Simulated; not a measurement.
# LaP: how the settings move a single-point run

How sensitive is a single-point run of LaP to its settings? A reference run comes first, then six runs with altered input.

Computed with an electronic-structure code (reference: DFT, HSE06, plane waves, PAW, unless a step's input says otherwise).

## (1) The starting structure

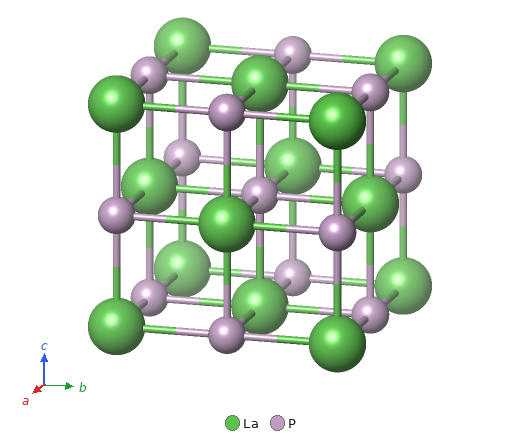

The starting structure, seen slightly off an axis (lanthanum green, phosphorus pink). Atoms on the faces are drawn again on the opposite ones. The cell drawn here is the conventional one.

Structure file:

```cif
data_structure
_symmetry_space_group_name_H-M 'P 1'
_symmetry_Int_Tables_number 1
_cell_length_a 4.2956
_cell_length_b 4.2956
_cell_length_c 4.2956
_cell_angle_alpha 60.000
_cell_angle_beta 60.000
_cell_angle_gamma 60.000
_cell_volume 56.05
loop_
_atom_site_label
_atom_site_type_symbol
_atom_site_fract_x
_atom_site_fract_y
_atom_site_fract_z
_atom_site_occupancy
La1 La 0.00000 0.00000 0.00000 1
P1 P 0.50000 0.50000 0.50000 1
```

## (2) Baseline

input.yaml

```yaml
crystal:
  lattice:
    - [0.0, 3.0374387734, 3.0374387734]
    - [3.0374387734, 0.0, 3.0374387734]
    - [3.0374387734, 3.0374387734, 0.0]
  atoms:
    - { symbol: La, position: [0.0, 0.0, 0.0] }
    - { symbol: P, position: [0.5, 0.5, 0.5] }
kpoints:
  mp_grid: { grid: [4, 4, 4] }
hamiltonian:
  xc: hse06
scf:
  occupations: { method: fermi_dirac, width: 0.02 }
  n_extra_bands: 4
output:
  forces: true
  stress: true
  eigenvalues: true
```

Command:

```bash
dft run input.yaml --threads 4 --pin off --max-ram 3686MiB --backend cpu --events-out ev --progress --plain --runs-dir out
```

The program printed, shortened:

```text
Warning: output.stress: scf.convergence.dr2_threshold = 1e-7 eV (the SCF's general default) is looser than the 2e-10 eV advised for a printed stress (1e-10 eV for each atom of the cell: 2). What an SCF threshold leaves in a stress goes as its square root, and in the free energy as the [...]
Warning: output.stress: scf.exx.energy_threshold = 1e-6 eV is looser than the 2e-8 eV advised for a stress under a hybrid functional (1e-8 eV for each atom of the cell: 2). Every SCF of the exchange loop can meet its threshold on dr2 while the loop round them stops early: no threshold on [...]
Warning: RAYON_NUM_THREADS=4 ignored (pool sized by the plan → 4); use --threads N
scf.n_extra_bands = 4 over 8 filled bands (N_el = 16.0): the run solves 12 bands
[...]
Pseudopotentials: kind: paw
Pseudopotential: La, paw, valence charge 11, recommended cutoff 420 eV (normal), La.paw
Pseudopotential: P, paw, valence charge 5, recommended cutoff 420 eV (normal), P.paw
Functional definition: HSE06
[...]
Crystal: 2 atoms, lattice volume = 56.047 Å³
Basis set: ecut = 420 eV, 1067 PW (Γ), exchange–correlation on 60×60×60 points (8 copies of the dense FFT grid, shifted against one another)
Bands: 12, of which v1, the nominal top of the filled ones, is band 8 counted from 1 (7 counted from 0)
Symmetry: 48 space group operations
Space group: Fm-3m (ITA 225), of the structure as read, at distance tolerance 3.8e-5 Å
k-points: 8 of 64
[...]
SCF iter   1: F=—  HF=-7008.909223 eV  |F-HF|=—  |Δ(HF+E_count)|=         —  Δρ=8.46e-4  dr2=3.86e-4  ethr=1.77e-3  ⟨swp⟩=5.4  Hψ=478  notcnv=0
[...]
Frozen-core exchange: fock
[...]
SCF 2 stopped early in 9 iterations: F = -7014.157736 eV  dr2 = 5.67e-6
hybrid outer 1: dexx = +2.078e-2 eV, tail = 3.93e-5 eV
[...]
Frozen-core exchange: fock
[...]
SCF iter   5: F=-7014.157302 eV  HF=-7014.157302 eV  |F-HF|=6.18e-10  |Δ(HF+E_count)|=   1.48e-8  Δρ=8.00e-7  dr2=8.22e-10  ethr=1.22e-10  ⟨swp⟩=5.4  Hψ=279  notcnv=0  defer=5
[...]
hybrid outer 2: dexx = +1.136e-6 eV, tail = 7.60e-9 eV, Δε = 4.02e-3 eV (about 7.23e-5 eV left of the loop's levels)
hybrid SCF converged: 2 outer / 14 inner (+7 warm-up), last move |dexx| = 1.14e-6 eV, tail = 7.60e-9 eV
Stability not checked: this state was not tested for a lower state beside it, because the functional holds exact exchange (a hybrid, or Hartree-Fock), whose exchange loop this test does not read (fock_operator; see scf.lower_state_search)
Free energy (F): -7014.157302 eV
Frozen-core exchange: fock
[...]
E sigma→0 (E₀):  -7014.157132 eV
Entropy (-TS):   -0.000340 eV (-0.170 meV/atom)
Fermi energy:    8.723344 eV
[...]
--- Forces (eV/Å), atoms counted from 1 ---
  atom   1  La    -0.00000000     0.00000000    -0.00000000
  atom   2  P      0.00000000     0.00000000     0.00000000
[...]
--- Stress (GPa, compression-positive) ---
       -0.541709       0.000000       0.000000
       -0.000000      -0.541709      -0.000000
        0.000000      -0.000000      -0.541709
  P = ⅓ Tr σ = -0.5417 GPa (-5.417 kbar)
--- Band table (eV; the first three rows and the last of 8) ---
  k-point 0: bands = ["-25.9818", "-8.3576", "-8.3576", "-8.3576", "-1.8042", "8.6435", "8.6435", "8.6435", "10.8119", "10.8119", "10.8119", "11.5906"]
[...]
```

Wall time 13 s (4 threads of Arm Neoverse N1, shared host); peak memory 0.71 GiB.

## (3) Changing settings: mp_grid.grid [6, 6, 6], xc pbe, accuracy low

Edit input.yaml of step 2 so:

```diff
@@ -9,5 +9,5 @@
 kpoints:
-  mp_grid: { grid: [4, 4, 4] }
+  mp_grid: { grid: [6, 6, 6] }
 hamiltonian:
-  xc: hse06
+  xc: pbe
 scf:
@@ -19 +19,2 @@
   eigenvalues: true
+accuracy: low
```

Command:

```bash
dft run input.yaml --threads 4 --pin off --max-ram 3686MiB --backend cpu --events-out ev --progress --plain --runs-dir out
```

The program printed, shortened:

```text
Warning: RAYON_NUM_THREADS=4 ignored (pool sized by the plan → 4); use --threads N
scf.n_extra_bands = 4 over 8 filled bands (N_el = 16.0): the run solves 12 bands
[...]
Pseudopotentials: kind: paw
Pseudopotential: La, paw, valence charge 11, recommended cutoff 420 eV (normal), La.paw
Pseudopotential: P, paw, valence charge 5, recommended cutoff 420 eV (normal), P.paw
Functional definition: PBE
[...]
Crystal: 2 atoms, lattice volume = 56.047 Å³
Basis set: ecut = 420 eV, 1067 PW (Γ), exchange–correlation on 60×60×60 points (8 copies of the dense FFT grid, shifted against one another)
Bands: 12, of which v1, the nominal top of the filled ones, is band 8 counted from 1 (7 counted from 0)
Symmetry: 48 space group operations
Space group: Fm-3m (ITA 225), of the structure as read, at distance tolerance 3.8e-5 Å
k-points: 16 of 216
[...]
SCF iter   1: F=—  HF=-7008.951010 eV  |F-HF|=—  |Δ(HF+E_count)|=         —  Δρ=9.25e-4  dr2=9.70e-4  ethr=1.77e-3  ⟨swp⟩=5.1  Hψ=1043  notcnv=0
[...]
SCF iter   6: F=-7008.950326 eV  HF=-7008.950326 eV  |F-HF|=1.26e-9  |Δ(HF+E_count)|=   1.78e-8  Δρ=4.71e-6  dr2=6.33e-9  ethr=4.38e-10  ⟨swp⟩=4.3  Hψ=1052  notcnv=0
[...]
SCF converged after 6 iterations
Free energy (F): -7008.950326 eV
[...]
E sigma→0 (E₀):  -7008.950193 eV
Entropy (-TS):   -0.000266 eV (-0.133 meV/atom)
Fermi energy:    8.721000 eV
[...]
--- Forces (eV/Å), atoms counted from 1 ---
  atom   1  La    -0.00000000     0.00000000     0.00000000
  atom   2  P      0.00000000    -0.00000000    -0.00000000
[...]
--- Stress (GPa, compression-positive) ---
       -0.736255       0.000000      -0.000000
        0.000000      -0.736255      -0.000000
       -0.000000       0.000000      -0.736255
  P = ⅓ Tr σ = -0.7363 GPa (-7.363 kbar)
--- Band table (eV; the first three rows and the last of 16) ---
  k-point 0: bands = ["-23.1509", "-6.6726", "-6.6726", "-6.6726", "-0.4230", "8.7748", "8.7748", "8.7748", "10.4922", "10.4922", "10.4922", "11.2279"]
[...]
```

Wall time 0.79 s (4 threads of Arm Neoverse N1, shared host); peak memory 0.32 GiB.

Total energies don't compare across a change of functional; the gap on the mesh closes (it was 0.16 eV). The k-point mesh and accuracy level changed too. Cost: 6 SCF cycles against 21, 0.79 s against 13 s.

## (4) Variant: exchange pbe, correlation pbe, coeff 0.75, omega 0.3

Edit input.yaml of step 2 so:

```diff
@@ -11,3 +11,3 @@
 hamiltonian:
-  xc: hse06
+  xc: { exchange: pbe, correlation: pbe, exx: { coeff: 0.75, omega: 0.3 } }
 scf:
```

Command:

```bash
dft run input.yaml --threads 4 --pin off --max-ram 3686MiB --backend cpu --events-out ev --progress --plain --runs-dir out
```

The program printed, shortened:

```text
Warning: output.stress: scf.convergence.dr2_threshold = 1e-7 eV (the SCF's general default) is looser than the 2e-10 eV advised for a printed stress (1e-10 eV for each atom of the cell: 2). What an SCF threshold leaves in a stress goes as its square root, and in the free energy as the [...]
Warning: output.stress: scf.exx.energy_threshold = 1e-6 eV is looser than the 2e-8 eV advised for a stress under a hybrid functional (1e-8 eV for each atom of the cell: 2). Every SCF of the exchange loop can meet its threshold on dr2 while the loop round them stops early: no threshold on [...]
Warning: RAYON_NUM_THREADS=4 ignored (pool sized by the plan → 4); use --threads N
scf.n_extra_bands = 4 over 8 filled bands (N_el = 16.0): the run solves 12 bands
[...]
Pseudopotentials: kind: paw
Pseudopotential: La, paw, valence charge 11, recommended cutoff 420 eV (normal), La.paw
Pseudopotential: P, paw, valence charge 5, recommended cutoff 420 eV (normal), P.paw
Functional definition: unnamed
[...]
Crystal: 2 atoms, lattice volume = 56.047 Å³
Basis set: ecut = 420 eV, 1067 PW (Γ), exchange–correlation on 60×60×60 points (8 copies of the dense FFT grid, shifted against one another)
[...]
Frozen-core exchange: fock
[...]
SCF iter   2: F=-7024.859854 eV  HF=-7024.859854 eV  |F-HF|=6.48e-9  |Δ(HF+E_count)|=   5.98e-8  Δρ=4.42e-6  dr2=7.40e-9  ethr=1.86e-11  ⟨swp⟩=6.4  Hψ=428  notcnv=0  defer=11
[...]
hybrid outer 3: dexx = +5.035e-8 eV, tail = 1.74e-8 eV, Δε = 5.08e-4 eV (about 8.51e-5 eV left of the loop's levels), ΔF = 7.23e-31 eV/Å (tail 5.03e-31)
hybrid SCF converged: 3 outer / 16 inner (+8 warm-up), last move |dexx| = 5.03e-8 eV, tail = 1.74e-8 eV
Stability not checked: this state was not tested for a lower state beside it, because the functional holds exact exchange (a hybrid, or Hartree-Fock), whose exchange loop this test does not read (fock_operator; see scf.lower_state_search)
Free energy (F): -7024.859855 eV
Frozen-core exchange: fock
[...]
E sigma→0 (E₀):  -7024.859855 eV
Fermi energy:    8.611437 eV
[...]
--- Forces (eV/Å), atoms counted from 1 ---
  atom   1  La    -0.00000000    -0.00000000     0.00000000
  atom   2  P      0.00000000     0.00000000     0.00000000
[...]
--- Stress (GPa, compression-positive) ---
       -0.772515       0.000000       0.000000
        0.000000      -0.772515       0.000000
        0.000000       0.000000      -0.772515
  P = ⅓ Tr σ = -0.7725 GPa (-7.725 kbar)
--- Band table (eV; the first three rows and the last of 8) ---
  k-point 0: bands = ["-30.7274", "-10.9441", "-10.9441", "-10.9441", "-4.1574", "8.2386", "8.2386", "8.2386", "11.2509", "11.2509", "11.2509", "12.0057"]
[...]
```

Wall time 14 s (4 threads of Arm Neoverse N1, shared host); peak memory 0.71 GiB.

A change of functional puts the total energy on another scale; the gap on the mesh goes from 0.16 to 0.75 eV.

## (5) Changing settings: xc wpbeh

Edit input.yaml of step 2 so:

```diff
@@ -11,3 +11,3 @@
 hamiltonian:
-  xc: hse06
+  xc: wpbeh
 scf:
```

Command:

```bash
dft run input.yaml --threads 4 --pin off --max-ram 3686MiB --backend cpu --events-out ev --progress --plain --runs-dir out
```

The program printed, shortened:

```text
Warning: output.stress: scf.convergence.dr2_threshold = 1e-7 eV (the SCF's general default) is looser than the 2e-10 eV advised for a printed stress (1e-10 eV for each atom of the cell: 2). What an SCF threshold leaves in a stress goes as its square root, and in the free energy as the [...]
Warning: output.stress: scf.exx.energy_threshold = 1e-6 eV is looser than the 2e-8 eV advised for a stress under a hybrid functional (1e-8 eV for each atom of the cell: 2). Every SCF of the exchange loop can meet its threshold on dr2 while the loop round them stops early: no threshold on [...]
Warning: RAYON_NUM_THREADS=4 ignored (pool sized by the plan → 4); use --threads N
scf.n_extra_bands = 4 over 8 filled bands (N_el = 16.0): the run solves 12 bands
[...]
Pseudopotentials: kind: paw
Pseudopotential: La, paw, valence charge 11, recommended cutoff 420 eV (normal), La.paw
Pseudopotential: P, paw, valence charge 5, recommended cutoff 420 eV (normal), P.paw
Functional definition: wPBEh
[...]
Crystal: 2 atoms, lattice volume = 56.047 Å³
Basis set: ecut = 420 eV, 1067 PW (Γ), exchange–correlation on 60×60×60 points (8 copies of the dense FFT grid, shifted against one another)
[...]
SCF iter   5: F=-7010.196040 eV  HF=-7010.196040 eV  |F-HF|=1.09e-9  |Δ(HF+E_count)|=   1.90e-8  Δρ=1.04e-6  dr2=1.40e-9  ethr=2.69e-10  ⟨swp⟩=4.4  Hψ=257  notcnv=0  defer=11
[...]
hybrid outer 2: dexx = +1.058e-6 eV, tail = 8.96e-9 eV, Δε = 3.88e-3 eV (about 7.72e-5 eV left of the loop's levels)
hybrid SCF converged: 2 outer / 14 inner (+9 warm-up), last move |dexx| = 1.06e-6 eV, tail = 8.96e-9 eV
Stability not checked: this state was not tested for a lower state beside it, because the functional holds exact exchange (a hybrid, or Hartree-Fock), whose exchange loop this test does not read (fock_operator; see scf.lower_state_search)
Free energy (F): -7010.196040 eV
Frozen-core exchange: fock
[...]
E sigma→0 (E₀):  -7010.195892 eV
Entropy (-TS):   -0.000295 eV (-0.148 meV/atom)
Fermi energy:    8.766444 eV
[...]
--- Forces (eV/Å), atoms counted from 1 ---
  atom   1  La    -0.00000000     0.00000000    -0.00000000
  atom   2  P      0.00000000     0.00000000     0.00000000
[...]
--- Stress (GPa, compression-positive) ---
       -0.122006       0.000000      -0.000000
        0.000000      -0.122006       0.000000
       -0.000000       0.000000      -0.122006
  P = ⅓ Tr σ = -0.1220 GPa (-1.220 kbar)
--- Band table (eV; the first three rows and the last of 8) ---
  k-point 0: bands = ["-25.8967", "-8.2924", "-8.2924", "-8.2924", "-1.7692", "8.6830", "8.6830", "8.6830", "10.8451", "10.8451", "10.8451", "11.6358"]
[...]
```

Run time: 13 s. Hardware: 4 threads of Arm Neoverse N1, shared host; peak memory 0.71 GiB.

A change of functional puts the total energy on another scale; the pressure goes from -0.5 to -0.1 GPa.

(Part 1 of 2 ends here.)
